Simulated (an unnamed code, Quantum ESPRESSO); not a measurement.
# Mode couplings of GaSb (F-43m) in a second program

Wanted: phonons, linewidths and couplings of GaSb (F-43m) from a second program.

Program: the unnamed code and Quantum ESPRESSO 7.5. Level of theory: DFT PBE, scalar-relativistic, plane waves, PAW, in the first sound run; inputs show where later runs differ. Results are calculated unless marked as measured.

## 1. The starting structure

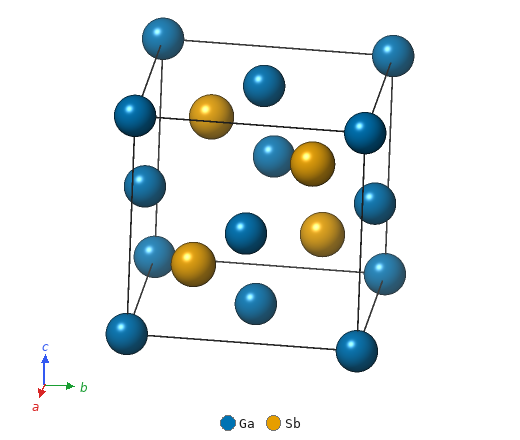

The starting structure, seen slightly off an axis (gallium blue, antimony orange). This picture shows the conventional cell, with its axes. Some periodic images of atoms are drawn too.

Coordinates:

```cif
data_structure
_symmetry_space_group_name_H-M 'F-43m'
_symmetry_Int_Tables_number 216
_cell_length_a 6.1180
_cell_length_b 6.1180
_cell_length_c 6.1180
_cell_angle_alpha 90.000
_cell_angle_beta 90.000
_cell_angle_gamma 90.000
_cell_volume 229.00
loop_
_atom_site_label
_atom_site_type_symbol
_atom_site_symmetry_multiplicity
_atom_site_Wyckoff_symbol
_atom_site_fract_x
_atom_site_fract_y
_atom_site_fract_z
_atom_site_occupancy
Ga1 Ga 4 a 0.00000 0.00000 0.00000 1
Sb1 Sb 4 d 0.25000 0.25000 0.75000 1
```

## 2. Relaxation

Lattice constant and positions set the bands and the force constants, so the cell is relaxed first.

Input file input.yaml:

```yaml
crystal:
  lattice:
    - [0.0, 3.059, 3.059]
    - [3.059, 0.0, 3.059]
    - [3.059, 3.059, 0.0]
  atoms:
    - { symbol: Ga, position: [0.0, 0.0, 0.0] }
    - { symbol: Sb, position: [0.25, 0.25, 0.25] }
kpoints:
  mp_grid: { grid: [8, 8, 8] }
hamiltonian:
  xc: pbe
scf:
  occupations: { method: gaussian, width: 0.1 }
output:
  forces: true
  stress: true
  eigenvalues: true
relax:
  adjacent_minimum: "off"
  f_tol: 0.005
  max_steps: 80
  cell: { stress_tol: 0.05 }
```

Launch:

```
> dft run input.yaml --threads 4 --pin off --max-ram 8192MiB --backend cpu --events-out ev --progress --plain --runs-dir out
```

Numbers of over 12 decimals in the logs are rounded to 6 here.

The program printed:

```text
[the first part of the log is left out]
  E_hartree    = 1826.260534
  E_xc         = -206.844724
  E_vxc        = -153.303910  (∫ρ·V_xc dr)
  E_paw        = -6564.711164  (= ΣΔE_a)
  E_vpaw       = -906.766171  (= ΣTr[D̂ρ^β])
  E_aug_tail   = -0.000121  (compensation charges beyond the density's cutoff)
  E_ewald      = -2455.155133
  E_smearing   = -0.000303  (= −TS)
  E_closure    = -0.000000  (closes the sum)
  Σ components = -10267.833731   (vs F -10267.833731, Δ=0.00e0)
--- Forces (eV/Å), atoms counted from 1 ---
  atom   1  Ga     0.00000000    -0.00000000    -0.00000000
  atom   2  Sb     0.00000000     0.00000000     0.00000000
  max |Σ_I F_I| component: 2.89e-17 eV/Å
--- Stress (GPa, compression-positive) ---
       -0.001711       0.000000       0.000000
        0.000000      -0.001711       0.000000
        0.000000       0.000000      -0.001711
  P = ⅓ Tr σ = -0.0017 GPa (-0.017 kbar)
--- Band table (eV; the first three rows and the last of 29) ---
  k-point 0: bands = ["-21.5779", "-21.5779", "-21.5779", "-21.5622", "-21.5622", "-7.8042", "-7.8042", "-7.8042", "-7.7618", "-7.7618", "-4.0474", "6.8198", "7.1132", "7.1132", "7.1132", "9.9104", "9.9104", "9.9104"]
  k-point 1: bands = ["-21.5778", "-21.5776", "-21.5776", "-21.5621", "-21.5621", "-7.8077", "-7.8026", "-7.8026", "-7.7620", "-7.7620", "-3.8966", "5.0613", "6.8806", "6.8806", "7.9794", "10.2347", "10.2347", "10.4650"]
  k-point 2: bands = ["-21.5777", "-21.5768", "-21.5768", "-21.5619", "-21.5619", "-7.8160", "-7.7990", "-7.7990", "-7.7622", "-7.7622", "-3.4690", "3.1650", "6.4619", "6.4619", "7.8117", "10.7355", "10.7355", "12.1190"]
  k-point 28: bands = ["-21.5774", "-21.5760", "-21.5731", "-21.5625", "-21.5606", "-7.8376", "-7.7888", "-7.7845", "-7.7666", "-7.7621", "-1.7478", "0.6404", "3.9822", "4.1970", "10.6269", "11.4194", "11.4284", "11.8886"]
--- Relaxed structure (4 steps of the walk, 4 accepted, 2 SCFs on fresh bases) ---
  F+E_penalty+E_count = -10267.83373110 eV   max|allowed force component| = 4.568e-17 eV/Å   (the final SCF, on the basis selected at the relaxed cell)
  cell:  # Å, volume = 60.0038 Å³
    - [0, 3.107298, 3.107298]
    - [3.107298, 0, 3.107298]
    - [3.107298, 3.107298, 0]
  atoms:
    - { symbol: Ga, position: [0, 0, 0] }
    - { symbol: Sb, position: [0.250000, 0.250000, 0.250000] }
```

Elapsed: 5.9 s, on 4 threads of Arm Neoverse V1, shared host; peak memory 0.39 GiB; 21 s of CPU time.

Step by step:

| step | energy less that of the first step (eV) | largest force component (eV/Å) | pressure (GPa) | volume (Å³) |
| --- | --- | --- | --- | --- |
| 1 | 0.0000 | 0.0000 | 2.33 | 57.25 |
| 2 | -0.0173 | 0.0000 | -0.54 | 60.76 |
| 3 | -0.0187 | 0.0000 | -0.04 | 60.07 |
| 4 | -0.0193 | 0.0000 | -0.05 | 60.07 |
| 5 | -0.0193 | 0.0000 | 0.00 | 60.00 |
| 6 | -0.0193 | 0.0000 | 0.00 | 60.00 |

The log counts 2 steps on a newly chosen plane-wave basis, not all of them marked here; energy and pressure can jump at such steps.

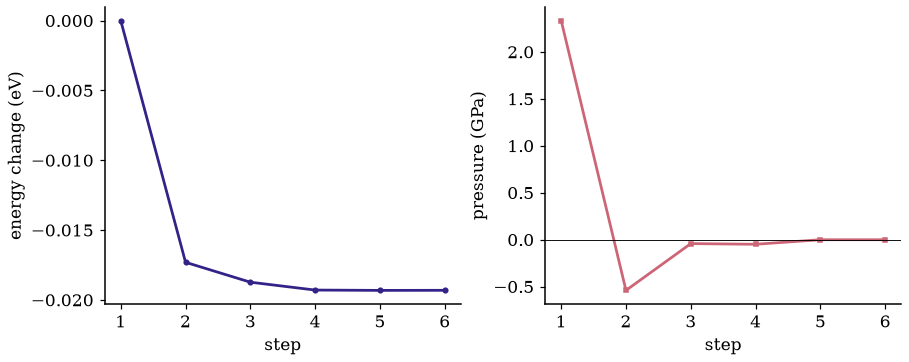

Energy and pressure along the relaxation.

| conventional cell, symmetrised | before | after | change |
| --- | --- | --- | --- |
| a (Å) | 6.118 | 6.215 | +1.6 % |
| b (Å) | 6.118 | 6.215 | +1.6 % |
| c (Å) | 6.118 | 6.215 | +1.6 % |
| volume (Å³/atom) | 28.62 | 30.00 | +4.8 % |

Final coordinates:

```xyz
2
Lattice="0.0000 3.1073 3.1073 3.1073 0.0000 3.1073 3.1073 3.1073 0.0000" Properties=species:S:1:pos:R:3 pbc="T T T"
Ga    0.0000    0.0000    0.0000
Sb    1.5536    1.5536    1.5536
```

This step gave:

```yaml
gap_by_band_count: 3.55e-15 eV
pressure: -0.001711 GPa
volume_per_atom: 30.00 Å³
metallic_on_mesh: yes
gap_on_the_k_mesh: 0 eV
```

The largest force is now zero by symmetry and the largest stress component 0.0017 GPa.

## 3. Second program, ground state

ph.x needs a tightly converged ground state on the same k mesh; the cell is that of the step before.

This step: DFT PBE, scalar-relativistic, plane waves, GBRV ultrasoft pseudopotentials (Quantum ESPRESSO 7.5).

Input file pw.in:

```
 &control
    calculation='scf',
    prefix='x',
    outdir='./tmp',
    pseudo_dir='./pseudo',
    tprnfor=.true.,
    tstress=.true.,
 /
 &system
    ibrav=0,
    nat=2,
    ntyp=2,
    ecutwfc=52.0,
    ecutrho=416.0,
    occupations='smearing',
    smearing='fd',
    degauss=0.00734986,
    nbnd=27,
 /
 &electrons
    conv_thr=1.0d-11,
    mixing_beta=0.5,
 /
ATOMIC_SPECIES
 Ga     69.7230  Ga.upf
 Sb    121.7600  Sb.upf
CELL_PARAMETERS angstrom
     0.000000000    3.107298004    3.107298004
     3.107298004    0.000000000    3.107298004
     3.107298004    3.107298004    0.000000000
ATOMIC_POSITIONS crystal
 Ga     0.000000000   0.000000000   0.000000000
 Sb     0.250000000   0.250000000   0.250000000
K_POINTS automatic
 6 6 6 0 0 0
```

Launch:

```
> OMP_NUM_THREADS=1 mpirun -n 4 pw.x -nk 4 -in pw.in > pw.x.log
```

The program printed:

```text
Program PWSCF v.7.5

     This program is part of the open-source Quantum ESPRESSO suite
     for quantum simulation of materials; please cite
         "P. Giannozzi et al., J. Phys.:Condens. Matter 21 395502 (2009);
         "P. Giannozzi et al., J. Phys.:Condens. Matter 29 465901 (2017);
         "P. Giannozzi et al., J. Chem. Phys. 152 154105 (2020);
     in publications or presentations arising from this work. More details at

     Message from routine setup:
     using ibrav=0 with symmetry is DISCOURAGED, use correct ibrav instead

     G-vector sticks info
     --------------------
     sticks:   dense  smooth     PW     G-vecs:    dense   smooth      PW
     Sum        1969     979    301                58071    20395    3383

     Using Slab Decomposition

     bravais-lattice index     =            0
     lattice parameter (alat)  =       8.3042  a.u.
     unit-cell volume          =     404.9257 (a.u.)^3
     number of atoms/cell      =            2
     number of atomic types    =            2
     number of electrons       =        34.00
     number of Kohn-Sham states=           27
     kinetic-energy cutoff     =      52.0000  Ry
     charge density cutoff     =     416.0000  Ry
     scf convergence threshold =      1.0E-11
     mixing beta               =       0.5000
     number of iterations used =            8  plain     mixing
     Exchange-correlation=  SLA  PW   PBX  PBC
                           (   1   4   3   4   0   0   0)

     celldm(1)=   8.304180  celldm(2)=   0.000000  celldm(3)=   0.000000
     celldm(4)=   0.000000  celldm(5)=   0.000000  celldm(6)=   0.000000

     crystal axes: (cart. coord. in units of alat)
               a(1) = (   0.000000   0.707107   0.707107 )
               a(2) = (   0.707107   0.000000   0.707107 )
               a(3) = (   0.707107   0.707107   0.000000 )

     reciprocal axes: (cart. coord. in units 2 pi/alat)
               b(1) = ( -0.707107  0.707107  0.707107 )
               b(2) = (  0.707107 -0.707107  0.707107 )
               b(3) = (  0.707107  0.707107 -0.707107 )

     PseudoPot. # 1 for Ga read from file:
     ./pseudo/Ga.upf
     Pseudo is Ultrasoft + core correction, Zval = 19.0
     Using radial grid of  871 points,  6 beta functions with:
                l(1) =   0
                l(2) =   0
                l(3) =   1
                l(4) =   1
                l(5) =   2
                l(6) =   2
     Q(r) pseudized with  8 coefficients,  rinner =    1.250   1.250   1.250
                                                       1.250   1.250

     PseudoPot. # 2 for Sb read from file:
     ./pseudo/Sb.upf
     Pseudo is Ultrasoft + core correction, Zval = 15.0
     Using radial grid of  891 points,  6 beta functions with:
                l(1) =   0
                l(2) =   0
                l(3) =   1
                l(4) =   1
                l(5) =   2
                l(6) =   2
     Q(r) pseudized with  8 coefficients,  rinner =    1.350   1.350   1.350
                                                       1.350   1.350

     atomic species   valence    mass     pseudopotential
     Ga               19.00    69.72300     Ga( 1.00)
     Sb               15.00   121.76000     Sb( 1.00)

     24 Sym. Ops. (no inversion) found

   Cartesian axes

     site n.     atom                  positions (alat units)
         1        Ga     tau(   1) = (   0.0000000   0.0000000   0.0000000  )
         2        Sb     tau(   2) = (   0.3535534   0.3535534   0.3535534  )

     number of k points=    16  Fermi-Dirac smearing, width (Ry)=  0.0073
                       cart. coord. in units 2pi/alat
        k(    1) = (   0.0000000   0.0000000   0.0000000), wk =   0.0092593
        k(    2) = (   0.1178511   0.1178511  -0.1178511), wk =   0.0740741
        k(    3) = (   0.2357023   0.2357023  -0.2357023), wk =   0.0740741
        k(    4) = (  -0.3535534  -0.3535534   0.3535534), wk =   0.0370370
        k(    5) = (   0.2357023   0.0000000  -0.0000000), wk =   0.0555556
        k(    6) = (   0.3535534   0.1178511  -0.1178511), wk =   0.2222222
        k(    7) = (  -0.2357023  -0.4714045   0.4714045), wk =   0.2222222
        k(    8) = (  -0.1178511  -0.3535534   0.3535534), wk =   0.2222222
        k(    9) = (   0.0000000  -0.2357023   0.2357023), wk =   0.1111111
        k(   10) = (   0.4714045   0.0000000  -0.0000000), wk =   0.0555556
        k(   11) = (  -0.1178511  -0.5892557   0.5892557), wk =   0.2222222
        k(   12) = (  -0.0000000  -0.4714045   0.4714045), wk =   0.1111111
        k(   13) = (  -0.7071068   0.0000000   0.0000000), wk =   0.0277778
        k(   14) = (  -0.2357023  -0.4714045   0.7071068), wk =   0.2222222
        k(   15) = (  -0.1178511  -0.3535534   0.5892557), wk =   0.2222222
        k(   16) = (  -0.7071068   0.2357023   0.0000000), wk =   0.1111111

     Dense  grid:    58071 G-vectors     FFT dimensions: (  54,  54,  54)

     Smooth grid:    20395 G-vectors     FFT dimensions: (  40,  40,  40)

     Initial potential from superposition of free atoms

     starting charge      32.0000, renormalised to      34.0000
     Starting wfcs are   21 randomized atomic wfcs +    6 random wfcs

     Self-consistent Calculation

     iteration #  1     ecut=    52.00 Ry     beta= 0.50
     Davidson diagonalization with overlap
     ethr =  1.00E-02,  avg # of iterations =  5.9

     total energy              =    -578.83447047 Ry
     estimated scf accuracy    <      35.54765365 Ry

     iteration #  2     ecut=    52.00 Ry     beta= 0.50
     Davidson diagonalization with overlap
     ethr =  1.00E-02,  avg # of iterations =  2.9

     total energy              =    -599.77850901 Ry
     estimated scf accuracy    <      20.30665946 Ry

     iteration #  3     ecut=    52.00 Ry     beta= 0.50
     Davidson diagonalization with overlap
     ethr =  1.00E-02,  avg # of iterations =  2.0

     total energy              =    -600.56741852 Ry
     estimated scf accuracy    <       3.06052047 Ry

     iteration #  4     ecut=    52.00 Ry     beta= 0.50
     Davidson diagonalization with overlap
     ethr =  9.00E-03,  avg # of iterations =  1.0

     total energy              =    -600.16047240 Ry
     estimated scf accuracy    <       0.95484252 Ry

     iteration #  5     ecut=    52.00 Ry     beta= 0.50
     Davidson diagonalization with overlap
     ethr =  2.81E-03,  avg # of iterations =  2.0

     total energy              =    -600.34009949 Ry
     estimated scf accuracy    <       0.01819686 Ry

     iteration #  6     ecut=    52.00 Ry     beta= 0.50
     Davidson diagonalization with overlap
     ethr =  5.35E-05,  avg # of iterations =  4.4

     total energy              =    -600.30600879 Ry
     estimated scf accuracy    <       0.07440705 Ry

     iteration #  7     ecut=    52.00 Ry     beta= 0.50
     Davidson diagonalization with overlap
     ethr =  5.35E-05,  avg # of iterations =  2.0

     total energy              =    -600.31809888 Ry
     estimated scf accuracy    <       0.00090808 Ry

     iteration #  8     ecut=    52.00 Ry     beta= 0.50
     Davidson diagonalization with overlap
     ethr =  2.67E-06,  avg # of iterations =  4.1

     total energy              =    -600.31848095 Ry
     estimated scf accuracy    <       0.00031032 Ry

     iteration #  9     ecut=    52.00 Ry     beta= 0.50
     Davidson diagonalization with overlap
     ethr =  9.13E-07,  avg # of iterations =  2.0

     total energy              =    -600.31852286 Ry
     estimated scf accuracy    <       0.00000896 Ry

     iteration # 10     ecut=    52.00 Ry     beta= 0.50
     Davidson diagonalization with overlap
     ethr =  2.63E-08,  avg # of iterations =  3.2

     total energy              =    -600.31852578 Ry
     estimated scf accuracy    <       0.00000008 Ry

     iteration # 11     ecut=    52.00 Ry     beta= 0.50
     Davidson diagonalization with overlap
     ethr =  2.47E-10,  avg # of iterations =  3.4

     total energy              =    -600.31852590 Ry
     estimated scf accuracy    <          2.2E-09 Ry

     iteration # 12     ecut=    52.00 Ry     beta= 0.50
     Davidson diagonalization with overlap
     ethr =  6.59E-12,  avg # of iterations =  2.8

     total energy              =    -600.31852590 Ry
     estimated scf accuracy    <          4.3E-10 Ry

     iteration # 13     ecut=    52.00 Ry     beta= 0.50
     Davidson diagonalization with overlap
     ethr =  1.25E-12,  avg # of iterations =  2.6

     total energy              =    -600.31852590 Ry
     estimated scf accuracy    <          2.5E-10 Ry

     iteration # 14     ecut=    52.00 Ry     beta= 0.50
     Davidson diagonalization with overlap
     ethr =  7.27E-13,  avg # of iterations =  2.0

     total energy              =    -600.31852590 Ry
     estimated scf accuracy    <          7.0E-11 Ry

     iteration # 15     ecut=    52.00 Ry     beta= 0.50
     Davidson diagonalization with overlap
     ethr =  2.07E-13,  avg # of iterations =  2.0

     End of self-consistent calculation

          k = 0.0000 0.0000 0.0000 (  2637 PWs)   bands (ev):

   -86.8729 -86.8729 -86.8729 -21.0712 -21.0712 -21.0712 -21.0563 -21.0563
    -7.2397  -7.2397  -7.2397  -7.1968  -7.1968  -3.5238   7.3468   7.6386
     7.6386   7.6386  10.4428  10.4428  10.4428  13.4299  16.2921  16.2921
    17.1549  17.1549  17.1549

          k = 0.1179 0.1179-0.1179 (  2583 PWs)   bands (ev):

   -86.8728 -86.8728 -86.8728 -21.0711 -21.0706 -21.0706 -21.0561 -21.0561
    -7.2457  -7.2370  -7.2370  -7.1971  -7.1971  -3.2581   4.9332   7.2678
     7.2678   8.5141  10.9535  10.9535  11.4741  14.6366  15.3044  15.3044
    16.5284  19.2072  19.2072

          k = 0.2357 0.2357-0.2357 (  2551 PWs)   bands (ev):

   -86.8728 -86.8728 -86.8728 -21.0708 -21.0695 -21.0695 -21.0557 -21.0557
    -7.2575  -7.2322  -7.2322  -7.1972  -7.1972  -2.5559   2.6091   6.7581
     6.7581   8.1390  11.4042  11.4042  13.9105  14.6717  15.7743  15.7743
    18.5317  21.4267  21.4267

          k =-0.3536-0.3536 0.3536 (  2536 PWs)   bands (ev):

   -86.8728 -86.8728 -86.8728 -21.0708 -21.0690 -21.0690 -21.0555 -21.0555
    -7.2632  -7.2301  -7.2301  -7.1968  -7.1968  -2.0159   1.5027   6.5610
     6.5610   7.9546  11.4027  11.4027  14.1716  16.7162  17.4932  17.4932
    17.5045  18.7696  18.7696

          k = 0.2357 0.0000-0.0000 (  2593 PWs)   bands (ev):

   -86.8729 -86.8729 -86.8729 -21.0718 -21.0700 -21.0700 -21.0566 -21.0556
    -7.2505  -7.2343  -7.2343  -7.1989  -7.1962  -3.1672   4.8516   6.6922
     6.6922   9.2720  10.1818  11.8605  11.8605  14.0160  15.1304  16.6598
    17.9354  17.9354  18.7803

          k = 0.3536 0.1179-0.1179 (  2567 PWs)   bands (ev):

   -86.8728 -86.8728 -86.8728 -21.0718 -21.0691 -21.0689 -21.0566 -21.0551
[...]
18.2312  20.2797  21.3760

          k =-0.2357-0.4714 0.4714 (  2554 PWs)   bands (ev):

[...]
18.1136  19.1652  21.8977

          k =-0.1179-0.3536 0.3536 (  2562 PWs)   bands (ev):

[...]
18.8383  20.3884  21.8886

          k = 0.0000-0.2357 0.2357 (  2577 PWs)   bands (ev):

[...]
18.1647  19.0076  21.3450

          k = 0.4714 0.0000-0.0000 (  2562 PWs)   bands (ev):

[...]
20.2697  20.2697  20.8147

          k =-0.1179-0.5893 0.5893 (  2562 PWs)   bands (ev):

[...]
19.6805  19.7269  21.8153

          k =-0.0000-0.4714 0.4714 (  2556 PWs)   bands (ev):

[...]
19.6511  21.4035  22.3287

          k =-0.7071 0.0000 0.0000 (  2538 PWs)   bands (ev):

[...]
19.0374  19.5761  19.6903

          k =-0.2357-0.4714 0.7071 (  2567 PWs)   bands (ev):

[...]
-7.2679  -7.2264  -7.2243  -7.2014  -7.1961  -1.9582   2.0561   4.7781
     5.7770  10.1736  10.7920  11.9091  14.0553  15.8769  16.5861  18.4913
    19.0009  19.8193  21.7620

          k =-0.1179-0.3536 0.5893 (  2572 PWs)   bands (ev):

   -86.8729 -86.8728 -86.8728 -21.0707 -21.0693 -21.0671 -21.0563 -21.0549
    -7.2707  -7.2256  -7.2222  -7.2007  -7.1971  -1.4821   1.3877   4.4015
     5.4372  10.3621  11.2875  12.9277  13.4668  15.0145  17.9565  18.2543
    18.5854  21.7176  22.2063

          k =-0.7071 0.2357 0.0000 (  2568 PWs)   bands (ev):

   -86.8729 -86.8728 -86.8728 -21.0720 -21.0681 -21.0664 -21.0569 -21.0544
    -7.2748  -7.2224  -7.2193  -7.2034  -7.1960  -1.2309   1.1314   4.6627
     4.8326  10.1601  10.4905  13.6085  13.6385  17.2820  17.6132  18.8596
    19.0490  22.1379  22.1498

     the Fermi energy is     7.6954 ev

!    total energy              =    -600.31852590 Ry
     estimated scf accuracy    <          4.2E-13 Ry
     smearing contrib. (-TS)   =      -0.00034663 Ry
     internal energy E=F+TS    =    -600.31817927 Ry

     The total energy is F=E-TS. E is the sum of the following terms:
     one-electron contribution =    -505.29364055 Ry
     hartree contribution      =     265.23668317 Ry
     xc contribution           =     -92.56166328 Ry
     ewald contribution        =    -267.69955861 Ry

     convergence has been achieved in  15 iterations

     Forces acting on atoms (cartesian axes, Ry/au):

     atom    1 type  1   force =    -0.00000000    0.00000000    0.00000000
     atom    2 type  2   force =     0.00000000    0.00000000    0.00000000

     Total force =     0.000000     Total SCF correction =     0.000000

     Computing stress (Cartesian axis) and pressure

          total   stress  (Ry/bohr**3)                   (kbar)     P=        0.39
   0.00000266  -0.00000000  -0.00000000            0.39       -0.00       -0.00
  -0.00000000   0.00000266  -0.00000000           -0.00        0.39       -0.00
  -0.00000000  -0.00000000   0.00000266           -0.00       -0.00        0.39

     Writing all to output data dir ./tmp/x.save/ :
     XML data file, charge density, pseudopotentials, collected wavefunctions

   JOB DONE.
```

This step gave:

- pressure: 0.039 GPa

With these potentials, mesh and smearing the cell is at 0.039 GPa.

[end of part 1 of 4]

[Logs are printed without paths, hosts, clocks, repeated set-up lines and the standing remarks that a program may print on its own settings, such as how far it seeks lower states.]

[Hosts, paths, dates, database ids (printed as entryN), source tags and the programs' standing remarks are cut or masked in the printed files.]
